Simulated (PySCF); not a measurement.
# C2H4OS (SMILES CC(=O)S) at TPSS/def2-SVP

What is the energy change on altering one bond length of C2H4OS at TPSS/def2-SVP? Input form: a Python script.

The results are computed with PySCF 2.14.0.

2 further runs of the same task are left out: 2 set aside as unsound or not needed.

### 1 The system as given

The species is C2H4OS (8 atoms), meant as a singlet with charge 0. As SMILES, `CC(=O)S`. The coordinates come from a PBE0-D4/def2-TZVP relaxation. This is one conformer, not always the lowest.

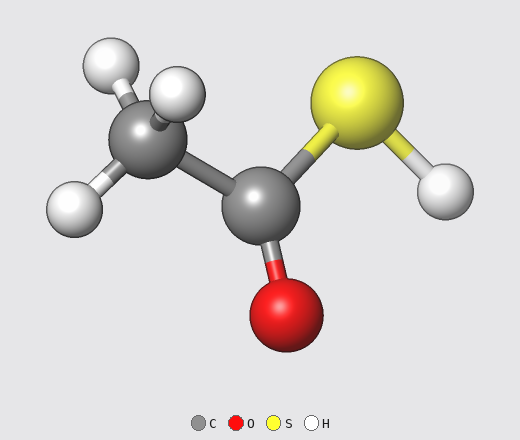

Viewed from a chosen angle; carbon grey, oxygen red, sulfur yellow, hydrogen white.

### 2 The energy at TPSS/def2-SVP

run.py reads:

```python
from pyscf import gto, dft

mol = gto.M(
    atom=[
    ('C', (0.009370, 1.055190, -0.001860)),
    ('C', (0.278630, -0.411990, -0.177640)),
    ('O', (1.155120, -0.860900, -0.857880)),
    ('S', (-0.880520, -1.440710, 0.717560)),
    ('H', (0.927940, 1.610960, -0.185020)),
    ('H', (-0.384160, 1.280630, 0.989940)),
    ('H', (-0.737970, 1.359090, -0.739990)),
    ('H', (-0.368420, -2.592290, 0.254890)),
],
    charge=0,
    basis='def2-svp',
    max_memory=1860,
    verbose=3,
)

mf = dft.RKS(mol, xc='tpss')
mf.grids.level = 5
mf.conv_tol = 1e-10
mf.kernel()
if not mf.converged:
    mf = mf.newton().run(mf.mo_coeff, mf.mo_occ)

e_tot = mf.e_tot
print('E = %.10f Eh' % e_tot)
```

Command:

```console
OMP_NUM_THREADS=1 python run.py
```

The program printed:

```text
converged SCF energy = -551.84933644757
E = -551.8493364476 Eh
```

Run time: 55 s. Hardware: 1 thread of Arm Neoverse V1, shared host; peak memory 0.41 GiB.

### 3 The distorted shape, same level

input.py reads:

```python
from pyscf import gto, dft

mol = gto.M(
    atom='''
C     -0.134940     2.825781     0.096136
C      0.526534    -0.778548    -0.335691
O      2.182860    -1.626865    -1.621158
S     -1.663942    -2.722547     1.355992
H      1.600906     3.876034    -0.249986
H     -0.878604     3.251801     1.970366
H     -1.547208     3.400069    -1.298728
H     -0.696213    -4.898718     0.481672
''',
    spin=0,
    charge=0,
    basis='def2-svp',
    unit='bohr',
    verbose=4,
    max_memory=1860,
)

mf = dft.RKS(mol)
mf.xc = 'tpss'
mf.conv_tol = 1e-10
mf.grids.level = 5
mf.kernel()
if not mf.converged:
    mf = mf.newton().run(mf.mo_coeff, mf.mo_occ)

energy = mf.e_tot
print(f'total energy: {energy:.8f} hartree')
```

Command:

```console
OMP_NUM_THREADS=1 python input.py
```

The program printed:

```text
PySCF version 2.14.0

[INPUT] num. atoms = 8
[INPUT] num. electrons = 40
[INPUT] charge = 0
[INPUT] spin (= nelec alpha-beta = 2S) = 0
[INPUT] symmetry False subgroup None
[INPUT] Mole.unit = bohr
[INPUT] Symbol           X                Y                Z      unit          X                Y                Z       unit  Magmom
[INPUT]  1 C     -0.071407172842   1.495338908251   0.050872980349 AA   -0.134940000000   2.825781000000   0.096136000000 Bohr   0.0
[INPUT]  2 C      0.278629793575  -0.411989859207  -0.177640027111 AA    0.526534000000  -0.778548000000  -0.335691000000 Bohr   0.0
[INPUT]  3 O      1.155119766629  -0.860899883243  -0.857879868901 AA    2.182860000000  -1.626865000000  -1.621158000000 Bohr   0.0
[INPUT]  4 S     -0.880520186693  -1.440709828059   0.717560064590 AA   -1.663942000000  -2.722547000000   1.355992000000 Bohr   0.0
[INPUT]  5 H      0.847162972025   2.051108861551  -0.132286894249 AA    1.600906000000   3.876034000000  -0.249986000000 Bohr   0.0
[INPUT]  6 H     -0.464937214223   1.720778983647   1.042672784372 AA   -0.878604000000   3.251801000000   1.970366000000 Bohr   0.0
[INPUT]  7 H     -0.818747214153   1.799239030356  -0.687257260784 AA   -1.547208000000   3.400069000000  -1.298728000000 Bohr   0.0
[INPUT]  8 H     -0.368420053546  -2.592289928324   0.254889845538 AA   -0.696213000000  -4.898718000000   0.481672000000 Bohr   0.0

nuclear repulsion = 145.224930407942
number of shells = 38
number of NR pGTOs = 136
number of NR cGTOs = 80
basis = def2-svp
ecp = {}

******** <class 'pyscf.dft.rks.RKS'> ********
method = RKS
initial guess = minao
damping factor = 0
level_shift factor = 0
DIIS = <class 'pyscf.scf.diis.CDIIS'>
diis_start_cycle = 1
diis_space = 8
diis_damp = 0
SCF conv_tol = 1e-10
SCF conv_tol_grad = None
SCF max_cycles = 50
direct_scf = True
direct_scf_tol = 1e-13
XC library pyscf.dft.libxc version 7.0.0
    S. Lehtola, C. Steigemann, M. J.T. Oliveira, and M. A.L. Marques.,  SoftwareX 7, 1–5 (2018)
XC functionals = tpss
    J. Tao, J. P. Perdew, V. N. Staroverov, and G. E. Scuseria.,  Phys. Rev. Lett. 91, 146401 (2003)
    J. Tao, J. P. Perdew, V. N. Staroverov, and G. E. Scuseria.,  Phys. Rev. Lett. 91, 146401 (2003)
radial grids:
    Treutler-Ahlrichs [JCP 102, 346 (1995); DOI:10.1063/1.469408] (M4) radial grids

becke partition: Becke, JCP 88, 2547 (1988); DOI:10.1063/1.454033
pruning grids: <function nwchem_prune>
grids dens level: 5
symmetrized grids: False
atomic radii adjust function: <function treutler_atomic_radii_adjust>
small_rho_cutoff = 0
Set gradient conv threshold to 1e-05
Initial guess from minao.
tot grids = 266144
init E= -551.884005916775
  HOMO = -0.2948125373881  LUMO = -0.097380373501216  gap/eV = 5.37240
cycle= 1 E= -551.661798548461  delta_E= 0.222  |g|= 0.843  |ddm|= 2.86
  HOMO = -0.107021902713511  LUMO = -0.0432607666360734  gap/eV = 1.73503
cycle= 2 E= -550.300180233293  delta_E= 1.36  |g|= 2.59  |ddm|= 3.15
  HOMO = -0.216947992264382  LUMO = -0.0477506465629163  gap/eV = 4.60409
cycle= 3 E= -551.78942308285  delta_E= -1.49  |g|= 0.243  |ddm|= 2.76
  HOMO = -0.22323481588322  LUMO = -0.0425436679513602  gap/eV = 4.91686
cycle= 4 E= -551.796300087284  delta_E= -0.00688  |g|= 0.203  |ddm|= 0.518
  HOMO = -0.231664065291596  LUMO = -0.0616603211681102  gap/eV = 4.62604
cycle= 5 E= -551.80749823078  delta_E= -0.0112  |g|= 0.0497  |ddm|= 0.254
  HOMO = -0.225931279607182  LUMO = -0.0537094661825752  gap/eV = 4.68639
cycle= 6 E= -551.808235352309  delta_E= -0.000737  |g|= 0.0085  |ddm|= 0.0718
  HOMO = -0.226390825279715  LUMO = -0.054123093257382  gap/eV = 4.68764
cycle= 7 E= -551.808256080881  delta_E= -2.07e-05  |g|= 0.00168  |ddm|= 0.011
  HOMO = -0.226528600461537  LUMO = -0.054257352514623  gap/eV = 4.68774
cycle= 8 E= -551.808256934736  delta_E= -8.54e-07  |g|= 0.000279  |ddm|= 0.00263
  HOMO = -0.226534572388529  LUMO = -0.05425876596665  gap/eV = 4.68786
cycle= 9 E= -551.808256952231  delta_E= -1.75e-08  |g|= 0.000169  |ddm|= 0.000651
  HOMO = -0.226524269575836  LUMO = -0.0542468239833331  gap/eV = 4.68791
cycle= 10 E= -551.808256961158  delta_E= -8.93e-09  |g|= 4.98e-05  |ddm|= 0.000299
  HOMO = -0.226527502555232  LUMO = -0.0542498770271864  gap/eV = 4.68791
cycle= 11 E= -551.808256961915  delta_E= -7.57e-10  |g|= 3.18e-06  |ddm|= 6.39e-05
  HOMO = -0.226527288456302  LUMO = -0.0542497707647382  gap/eV = 4.68791
cycle= 12 E= -551.808256961915  delta_E= -2.27e-13  |g|= 1.22e-06  |ddm|= 5.13e-06
  HOMO = -0.226527523312268  LUMO = -0.054249988230938  gap/eV = 4.68791
Extra cycle  E= -551.808256961915  delta_E= 4.55e-13  |g|= 3.23e-06  |ddm|= 5.3e-06
converged SCF energy = -551.808256961915
total energy: -551.80825696 hartree
```

Run time: 36 s. Hardware: 1 thread of Arm Neoverse V1, shared host; peak memory 0.42 GiB.

### 4 Results

At TPSS/def2-SVP:

| quantity | value |
| --- | --- |
| first shape: total energy | -551.84934 Eh |
| first shape: dipole moment | 1.47 D |
| first shape: HOMO energy | -6.12 eV |
| first shape: LUMO energy | -1.34 eV |
| first shape: HOMO–LUMO gap | 4.77 eV |
| distorted shape: total energy | -551.80826 Eh |
| distorted shape: dipole moment | 1.20 D |
| distorted shape: HOMO energy | -6.16 eV |
| distorted shape: LUMO energy | -1.48 eV |
| distorted shape: HOMO–LUMO gap | 4.69 eV |
| energy change with the C1–C2 bond stretched from 1.502 to 1.953 Å | 1.118 eV |

**Reading.** With the C1–C2 bond stretched from 1.502 to 1.953 Å the energy rises by 1.12 eV (108 kJ/mol). The first shape isn't relaxed at this level, so the change isn't measured from a minimum. Mulliken charges (first shape) run from -0.18 on O3 to +0.09 on H8.
